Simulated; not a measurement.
# From PBE to G0W0: Te2Mo (P6_3/mmc), part 2 of 3

Wanted: the gap of Te2Mo (P6_3/mmc) with a many-body correction, and the time that it takes.

PBE, then G0W0 on it, plane waves, PAW. Known limits of the many-body steps: finite bands, screening cutoff and k mesh; no spin-orbit coupling in G0W0.

So far. Step 2 (Bands along the symmetry lines): Over mesh and path the gap is 0.710 eV, from k = Γ to k = (0.200, 0.200, 0.000). The least direct gap found is 1.041 eV, at k = (0.333, 0.333, 0.000). On the 12×12×2 mesh alone the same run gives 0.760 eV, so that mesh misses an edge of PBE: 0.760 − 0.710 = +0.050 eV.

## Step 3: One-shot GW

G0W0 replaces the xc potential by a self-energy built once from the orbitals of the start. Levels are corrected in the window of bands that the input names, at points of the mesh.

This step: G0W0 on PBE, plane waves, PAW.

Contents of input.yaml:

```yaml
crystal:
  lattice:
    - [3.5182, 0.0, 0.0]
    - [-1.7591, 3.0468505756, 0.0]
    - [0.0, 0.0, 13.9736]
  atoms:
    - { symbol: Te, position: [0.3333333333, 0.6666666667, 0.621] }
    - { symbol: Te, position: [0.6666666667, 0.3333333333, 0.121] }
    - { symbol: Te, position: [0.3333333333, 0.6666666667, 0.879] }
    - { symbol: Te, position: [0.6666666667, 0.3333333333, 0.379] }
    - { symbol: Mo, position: [0.3333333333, 0.6666666667, 0.25] }
    - { symbol: Mo, position: [0.6666666667, 0.3333333333, 0.75] }
kpoints:
  mp_grid: { grid: [6, 6, 2] }
hamiltonian:
  xc: pbe
  pseudopotentials: { kind: paw, source: dft }
scf:
  occupations: { method: fixed }
gw:
  n_empty_bands: 2519
  ecut_chi: 380
  qp_bands: [v2, c2]
  qp_kpoints: band_edges
  screening: { model: contour_deformation }
```

The run is started by

```sh
$ dft run input.yaml --threads 4 --pin off --max-ram 138240MiB --backend cuda --events-out ev --progress --plain --runs-dir out --devices 1 --max-vram 26GiB
```

Numbers of over 12 decimals in the logs are rounded to 6 here.

Output:

```text
GPUs: using 1 of 1 available (devices: 1).
[...]
GPU FFT provider: cuFFT
GPU libraries: cuBLAS 13.8.2, cuFFT 12.4.0, cuSOLVER 12.3.4
Crystal: 6 atoms, lattice volume = 149.789 Å³
Basis set: ecut = 640 eV, 5559 PW (Γ)
Bands: 56, of which v1, the nominal top of the filled ones, is band 46 counted from 1 (45 counted from 0)
Symmetry: 24 space group operations
[...]
k-points: 14 of 72
[...]
GPU buffer pool allocated for 108000 grid points (all kernels)
[...]
SCF iter   1: F=—  HF=-37846.277984 eV  |F-HF|=—  |Δ(HF+E_count)|=         —  Δρ=5.47e-2  dr2=6.32e0  ethr=3.10e-3  ⟨swp⟩=5.4  Hψ=2591  notcnv=0  defer=79
[...]
SCF iter  10: F=-37844.803715 eV  HF=-37844.803715 eV  |F-HF|=1.67e-10  |Δ(HF+E_count)|=   8.37e-9  Δρ=1.11e-6  dr2=1.65e-9  ethr=1.09e-10  ⟨swp⟩=3.0  Hψ=1665  notcnv=0
SCF 1 converged in 10 iterations: F = -37844.803715 eV  dr2 = 1.65e-9
[...]
NSCF: frozen V_eff on 14 k-points
the band table was solved once the SCF had ended and its energy, with any forces and stress, was formed, with the checks that follow a solve (3237 applications of the Hamiltonian). They found nothing against the state; the energy, forces and stress were not computed again (output.eigenvalues in the input reference)
[...]
G₀W₀ screening: q 1/14
[... further progress lines ...]
SCF converged after 10 iterations
Free energy (F): -37844.803715 eV
[...]
Internal energy: -37844.803715 eV  (E = F + TS)
E sigma→0 (E₀):  -37844.803715 eV
Fermi energy:    13.093940 eV
[...]
--- Band table (eV; the first three rows and the last of 14) ---
  k-point 0: bands = [... 42 lower, 12.0802, 12.0802, 12.7701, 13.0939, 15.9974, 15.9974, 16.1303, 16.1303, ... 6 higher]
  k-point 1: bands = [... 42 lower, 12.0626, 12.0626, 13.0126, 13.0126, 16.0352, 16.0352, 16.0352, 16.0352, ... 6 higher]
  k-point 2: bands = [... 42 lower, 11.8665, 12.1046, 12.6492, 12.8110, 14.8984, 15.1656, 15.1925, 15.4341, ... 6 higher]
  k-point 13: bands = [... 42 lower, 11.0994, 11.0994, 12.8843, 12.8843, 14.0741, 14.0741, 14.7211, 14.7211, ... 6 higher]
--- G₀W₀: contour deformation, 8 samples at zero and on the imaginary axis and 1 off it, 72 q-points, 2519 empty bands' worth ---
  eigenvalues of the whole cell's RPA ε∞ on this k-mesh (on a slab, of 1 + 4πα/V) = 10.6345, 19.4248, 19.4248; static W/v taken at q = 0 is 0.054606
  bands read: the sum over 2565 bands ends inside a degenerate multiplet in 7 slots, whose members it reads at an even weight; the widest, k=1: bands 2565 to 2566 (counted from 1) at 1/2 each
  gw.qp_kpoints: band_edges: 13 of 14 stored k-points solved, in 1 pass; an edge of the gap read off the rows below is read off those points alone
    valence top: of the k-points left out ik 5 came nearest to being solved in a further pass, in band 45 (counted from 1, as in the quasiparticle table): it holds the edge there only if its correction is more favourable than any solved in that band by at least 0.770 eV; those differ by 0.418 eV
    conduction bottom: of the k-points left out ik 5 came nearest to being solved in a further pass, in band 47 (counted from 1, as in the quasiparticle table): it holds the edge there only if its correction is more favourable than any solved in that band by at least 0.463 eV; those differ by 0.229 eV
    ik  band        ε_KS         Σx   Σc(E_QP)       V_xc       Z   E_QP_lin       E_QP  E_QP is
     0    45     12.7701   -16.2160     0.8264   -14.6944  0.7654    12.0636    12.0749  root
     0    46     13.0939   -18.8278    -0.0265   -18.5227  0.7190    12.7606    12.7623  root
     0    47     15.9974   -12.6040    -4.4005   -16.8032  0.7287    15.7973    15.7960  root
     0    48     15.9974   -12.6040    -4.4005   -16.8032  0.7287    15.7973    15.7960  root
     1    45     13.0126   -18.2127     0.1928   -17.6107  0.7290    12.6006    12.6035  root
     1    46     13.0126   -18.2127     0.1928   -17.6107  0.7290    12.6006    12.6035  root
     1    47     16.0352   -12.5779    -4.4262   -16.7943  0.7260    15.8268    15.8254  root
     1    48     16.0352   -12.5779    -4.4262   -16.7943  0.7260    15.8268    15.8254  root
     2    45     12.6492   -18.6373     0.3069   -17.9977  0.7172    12.3141    12.3164  root
     2    46     12.8110   -16.2920     0.7500   -14.8651  0.7659    12.1242    12.1341  root
     2    47     14.8984   -13.0667    -4.3357   -17.2358  0.7228    14.7327    14.7318  root
     2    48     15.1656   -13.5299    -4.4103   -17.8544  0.7379    15.0799    15.0797  root
     3    45     12.6952   -17.8967     0.4419   -17.0162  0.7322    12.2525    12.2566  root
     3    46     12.6952   -17.8967     0.4419   -17.0162  0.7322    12.2525    12.2566  root
     3    47     15.0543   -13.2809    -4.3775   -17.5074  0.7230    14.9041    14.9034  root
     3    48     15.0543   -13.2809    -4.3775   -17.5074  0.7230    14.9041    14.9034  root
     4    45     12.1937   -17.8877     0.8681   -16.5515  0.7280    11.7187    11.7257  root
     4    46     12.3395   -18.2387     0.7146   -17.0888  0.7272    11.8989    11.9044  root
     4    47     14.2134   -14.0352    -4.3487   -18.3227  0.7135    14.1523    14.1521  root
     4    48     14.5903   -14.3774    -4.2603   -18.5352  0.7122    14.4881    14.4878  root
     6    45     12.4919   -16.5331     0.7842   -15.1431  0.7532    11.8766    11.8861  root
     6    46     12.7811   -16.9971     0.6087   -15.8045  0.7544    12.1900    12.1973  root
     6    47     14.3620   -16.0711    -4.5521   -20.6422  0.6930    14.3810    14.3810  root
     6    48     14.4208   -15.8022    -4.5849   -20.3911  0.6943    14.4247    14.4247  root
     7    45     12.6353   -16.7550     0.6945   -15.4657  0.7540    12.0322    12.0405  root
     7    46     12.6353   -16.7550     0.6945   -15.4657  0.7540    12.0322    12.0405  root
     7    47     14.3863   -15.9526    -4.5675   -20.5332  0.6936    14.3994    14.3994  root
     7    48     14.3863   -15.9526    -4.5675   -20.5332  0.6936    14.3994    14.3994  root
     8    45     12.2685   -18.9616     0.6531   -18.0173  0.7023    11.9745    11.9772  root
     8    46     12.4179   -19.0980     0.5733   -18.2053  0.7097    12.0956    12.0984  root
     8    47     13.9201   -13.0987    -3.8537   -16.8334  0.7331    13.8012    13.8010  root
     8    48     14.6639   -13.5628    -4.3245   -17.7696  0.7169    14.5466    14.5462  root
     9    45     12.3718   -18.9425     0.6180   -17.9959  0.7100    12.0400    12.0431  root
     9    46     12.3718   -18.9425     0.6180   -17.9959  0.7100    12.0400    12.0431  root
     9    47     14.2135   -13.5426    -4.0221   -17.4655  0.7305    14.1145    14.1142  root
     9    48     14.2135   -13.5426    -4.0221   -17.4655  0.7305    14.1145    14.1142  root
    10    45     12.5194   -17.6177     0.3677   -16.9062  0.7169    12.1727    12.1756  root
    10    46     12.7054   -18.1791     0.2568   -17.5783  0.7183    12.3589    12.3614  root
    10    47     14.1366   -14.2230    -4.1854   -18.3481  0.7135    14.0763    14.0762  root
    10    48     14.5899   -15.7206    -4.7953   -20.4945  0.6858    14.5685    14.5685  root
    11    45     12.6121   -17.9285     0.3104   -17.2771  0.7173    12.2685    12.2711  root
    11    46     12.6121   -17.9285     0.3104   -17.2771  0.7173    12.2685    12.2711  root
    11    47     14.3799   -14.5672    -4.3401   -18.8437  0.7085    14.3164    14.3163  root
    11    48     14.3799   -14.5672    -4.3401   -18.8437  0.7085    14.3164    14.3163  root
    12    45     12.7882   -17.8470     0.0357   -17.5290  0.7115    12.5045    12.5060  root
    12    46     13.0275   -18.5645    -0.1642   -18.4559  0.7110    12.7536    12.7547  root
    12    47     14.0672   -15.3402    -4.3273   -19.6442  0.7011    14.0439    14.0439  root
    12    48     14.0672   -15.3402    -4.3273   -19.6442  0.7011    14.0439    14.0439  root
    13    45     12.8843   -18.0638    -0.0642   -17.8509  0.7120    12.6058    12.6071  root
    13    46     12.8843   -18.0638    -0.0642   -17.8509  0.7120    12.6058    12.6071  root
    13    47     14.0741   -15.3351    -4.3307   -19.6410  0.7012    14.0493    14.0493  root
    13    48     14.0741   -15.3351    -4.3307   -19.6410  0.7012    14.0493    14.0493  root
```

Run time: 11 min. Hardware: 1 × NVIDIA H100 80GB HBM3 (shared by 3 runs) with 4 threads of AMD EPYC 7R13 (Zen 3), shared host; peak memory 19 GiB; 22 min of CPU time.

This step gave:

```yaml
bands_summed: 2565
rpa_eps_infinity_on_this_mesh_eigenvalues: 10.63, 19.42, 19.42
plane_waves_in_the_screening_matrix: 2541
q_points_in_the_mesh: 72
g0w0_gap_over_the_corrected_points: 1.039 eV
k_of_the_valence_top: 0, 0, 0
k_of_the_conduction_bottom: 0.1667, 0.1667, 0
starting_gap_on_the_mesh: 0.8261 eV
z_at_the_valence_top: 0.7190
z_at_the_conduction_bottom: 0.7331
least_direct_g0w0_gap_over_the_corrected_points: 1.289 eV
```

Over 13 of 14 irreducible mesh points the G0W0 gap is 1.039 eV, from k = Γ to k = (0.167, 0.167, 0.000). The PBE gap of this run on the mesh is 0.826 eV. The two states that bound the G0W0 gap lie that far apart at the start, so the correction of the gap is 1.039 − 0.826 = +0.213 eV. The start of this run differs from the step before in mesh (12×12×2 and 6×6×2), files (soft_1 PAW and hard PAW) and plane-wave cutoff (420 eV and 640 eV).

Labels follow the order of the start: v1 is the top filled band, c1 the lowest empty one; levels that stay degenerate share a row, the window can cut a multiplet, doubted levels are not marked in this list, bands outside the window were not corrected, and the list may be a part of the corrected levels. Levels before and after the correction, in eV, zero at the valence-band top of each column:

```
           conduction bottom  valence top
Kohn-Sham               0.83         0.00
     G0W0               1.04         0.00
```

```
                        level  occupation  energy (eV)
Kohn-Sham                Γ v2           2       -0.324
Kohn-Sham                Γ v1           2        0.000
Kohn-Sham             Γ c1-c2           0        2.903
Kohn-Sham  (0.167 0.167 0) v2           2       -0.825
Kohn-Sham  (0.167 0.167 0) v1           2       -0.676
Kohn-Sham  (0.167 0.167 0) c1           0        0.826
Kohn-Sham  (0.167 0.167 0) c2           0        1.570
     G0W0                Γ v2           2       -0.687
     G0W0                Γ v1           2        0.000
     G0W0             Γ c1-c2           0        3.034
     G0W0  (0.167 0.167 0) v2           2       -0.785
     G0W0  (0.167 0.167 0) v1           2       -0.664
     G0W0  (0.167 0.167 0) c1           0        1.039
     G0W0  (0.167 0.167 0) c2           0        1.784
```

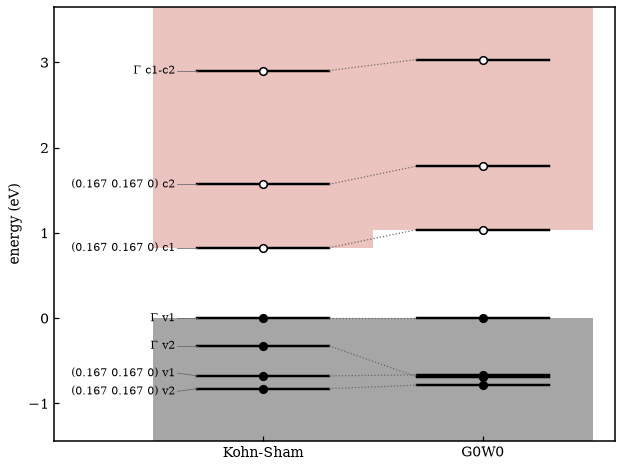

Levels before and after the correction. Shaded: valence and conduction bands. Filled marks are occupied levels, open marks empty ones.

The parts of the quasiparticle energy for the two states that bound the G0W0 gap, in eV on the run's own scale (QP = start + Σx + Σc − Vxc, with Σc at the quasiparticle energy):

```
             edge                      k  band   start       Σx      Σc      Vxc      Z      QP
      valence top                      Γ    46  13.094  −18.828  −0.026  −18.523  0.719  12.762
conduction bottom  (0.167, 0.167, 0.000)    47  13.920  −13.099  −3.854  −16.833  0.733  13.801
```

## Step 4: Spin-orbit coupling in PBE

This run has two-component orbitals with spin-orbit coupling.

This step: DFT, PBE with spin-orbit coupling, plane waves, PAW.

Contents of input.yaml:

```yaml
crystal:
  lattice:
    - [3.5182, 0.0, 0.0]
    - [-1.7591, 3.0468505756, 0.0]
    - [0.0, 0.0, 13.9736]
  atoms:
    - { symbol: Te, position: [0.3333333333, 0.6666666667, 0.621] }
    - { symbol: Te, position: [0.6666666667, 0.3333333333, 0.121] }
    - { symbol: Te, position: [0.3333333333, 0.6666666667, 0.879] }
    - { symbol: Te, position: [0.6666666667, 0.3333333333, 0.379] }
    - { symbol: Mo, position: [0.3333333333, 0.6666666667, 0.25] }
    - { symbol: Mo, position: [0.6666666667, 0.3333333333, 0.75] }
kpoints:
  mp_grid: { grid: [12, 12, 2] }
  band_path:
    path:
      - [0.0, 0.0, 0.0]
      - [0.5, 0.0, 0.0]
      - [0.33333333, 0.33333333, 0.0]
      - [0.0, 0.0, 0.5]
      - [0.5, 0.0, 0.5]
      - [0.33333333, 0.33333333, 0.5]
      - [0.199999998, 0.199999998, 0.0]
    npoints: 1
hamiltonian:
  xc: pbe
  pseudopotentials: { kind: paw_fr, paw: { folder: "./paw" } }
scf:
  occupations: { method: fermi_dirac, width: 0.02 }
  n_extra_bands: 12
magnetization:
  noncollinear: true
  spin_orbit: true
output:
  eigenvalues: true
  write_density: true
  write_potential: true
  elf: true
  volumetric_format: npy
```

Output:

```text
[...]
GPUs: using 1 of 1 available (devices: 1).
[...]
non-collinear run that drives no moment, with spin-orbit: no starting moment large enough to seed its density (crystal.atoms[].spin), no starting occupations that ask for one, no magnetisation constraint and no magnetic field, so the semilocal B_xc is pinned to zero
[...]
GPU FFT provider: cuFFT
GPU libraries: cuBLAS 13.8.2, cuFFT 12.4.0, cuSOLVER 12.3.4
Crystal: 6 atoms, lattice volume = 149.789 Å³
Basis set: ecut = 420 eV, 2909 PW (Γ)
Bands: 104, of which v1, the nominal top of the filled ones, is band 92 counted from 1 (91 counted from 0)
Symmetry: 24 space group operations + 24 with time reversal
[...]
k-points: 38 of 288
Projection manifold: j_resolved (fully-relativistic pseudo-atomic orbitals)
[...]
GPU buffer pool allocated for 55296 grid points (all kernels)
[...]
SCF iter   1: F=—  HF=-37848.461673 eV  |F-HF|=—  |Δ(HF+E_count)|=         —  Δρ=5.45e-2  dr2=6.42e0  dr2_m=0.00e0 (ungated)  ethr=3.10e-3  |M|=0.00e0 ∫|m|=0.00e0 μB  |m|>n=0.0e0 m-floor=0.0e0 τ_xc=0.0e0  β_m=0.30  ⟨swp⟩=6.9  Hψ=9233  notcnv=0
[...]
spin=Noncollinear: Resta preconditioning applied to the charge; magnetization (m_x, m_y, m_z) channels mix plain (no charge-response kernel on spin).
SCF iter   2: F=—  HF=-37847.442998 eV  |F-HF|=—  |Δ(HF+E_count)|=    1.02e0  Δρ=2.74e-2  dr2=1.57e0  dr2_m=0.00e0 (ungated)  ethr=3.10e-3  |M|=0.00e0 ∫|m|=0.00e0 μB  |m|>n=0.0e0 m-floor=0.0e0 τ_xc=0.0e0  β_m=0.40  ⟨swp⟩=2.4  Hψ=2779  notcnv=0  defer=190
[...]
SCF iter  10: F=-37847.029393 eV  HF=-37847.029393 eV  |F-HF|=9.58e-9  |Δ(HF+E_count)|=   1.71e-7  Δρ=2.45e-6  dr2=1.17e-8  dr2_m=0.00e0 (ungated)  ethr=1.09e-10  |M|=0.00e0 ∫|m|=0.00e0 μB  |m|>n=0.0e0 m-floor=0.0e0 τ_xc=0.0e0  ⟨swp⟩=9.6  Hψ=6917  notcnv=0
SCF 1 converged in 10 iterations: F = -37847.029393 eV  dr2 = 1.17e-8
[...]
SCF converged after 10 iterations
Magnetization: |M| = 0.0000 μB,  M = (+0.0000, +0.0000, +0.0000) μB
Absolute magnetization: 0.0000 μB (∫|m|)
  site 0: m = (+0.0000, +0.0000, +0.0000) μB, |m| = 0.0000 μB  (R = 1.12 Å)
  site 1: m = (+0.0000, +0.0000, +0.0000) μB, |m| = 0.0000 μB  (R = 1.12 Å)
  site 2: m = (+0.0000, +0.0000, +0.0000) μB, |m| = 0.0000 μB  (R = 1.12 Å)
  site 3: m = (+0.0000, +0.0000, +0.0000) μB, |m| = 0.0000 μB  (R = 1.12 Å)
  site 4: m = (+0.0000, +0.0000, +0.0000) μB, |m| = 0.0000 μB  (R = 1.12 Å)
  site 5: m = (+0.0000, +0.0000, +0.0000) μB, |m| = 0.0000 μB  (R = 1.12 Å)
Free energy (F): -37847.029393 eV
[...]
Internal energy: -37847.029393 eV  (E = F + TS)
E sigma→0 (E₀):  -37847.029393 eV
Fermi energy:    12.832637 eV
[...]
--- Band table (eV; the first three rows and the last of 38) ---
  k-point 0: bands = [... 88 lower, 12.1021, 12.1021, 12.4831, 12.4831, 15.0251, 15.0251, 15.1550, 15.1550, ... 8 higher]
  k-point 1: bands = [... 88 lower, 12.3872, 12.3872, 12.3872, 12.3872, 15.0646, 15.0646, 15.0646, 15.0646, ... 8 higher]
  k-point 2: bands = [... 88 lower, 12.2933, 12.2933, 12.3854, 12.3854, 14.8570, 14.8570, 14.9434, 14.9434, ... 8 higher]
  k-point 37: bands = [... 88 lower, 12.1499, 12.1499, 12.3581, 12.3581, 13.4195, 13.4195, 13.4573, 13.4573, ... 8 higher]
```

Elapsed: 17 s, on 1 × NVIDIA H100 80GB HBM3 (shared by 3 runs) with 4 threads; peak memory 1.4 GiB.

Numbers from this step:

- gap: 0.6945 eV
- valence top at: Γ
- conduction bottom at: k = (0.200, 0.200, 0.000)
- least direct gap: 0.9747 eV

Over mesh and listed points the gap is 0.694 eV, from k = Γ to k = (0.200, 0.200, 0.000). The least direct gap found is 0.975 eV, at k = (0.333, 0.333, 0.000). On the 12×12×2 mesh alone the same run gives 0.744 eV, so that mesh misses an edge of PBE+SOC: 0.744 − 0.694 = +0.050 eV. PBE+SOC against PBE: 0.694 − 0.710 = −0.016 eV, with the same mesh, set of files (read in its fully relativistic form for the spin-orbit run) and cutoff, and both edges at the same k points. The spin-orbit run sees mesh and listed points alone, so its gap is an upper bound: the coupling can move an edge off these points, and the change over the zone, its sign included where it is small, is not known.

[end of part 2 of 3]

[Paths, hosts, dates, memory and timing lines, banners, echoed tables and standing remarks are left out of the program output.]

[Logs are printed without paths, hosts, clocks, repeated set-up lines and the standing remarks that a program may print on its own settings, such as how far it seeks lower states.]

[Runs of the session that timed out or met a known fault of the program may be left out.]

[Cells called generated may have been cut or substituted from an entry of the Crystallography Open Database or the Materials Project.]

[Hosts, paths, dates, database ids (printed as entryN), source tags and the programs' standing remarks are cut or masked in the printed files.]

[Where an RPA ε∞ is given, it is that of the G0W0 mesh and is not shown converged in it. Names of k-points follow the symmetry that the program found, which can be lower than the space group named. Band edges on a path are those of the sampled points; other points can move an edge, and change direct to indirect where valleys lie close.]

[Hybrid gaps are those of their k-mesh and are not shown converged in it.]
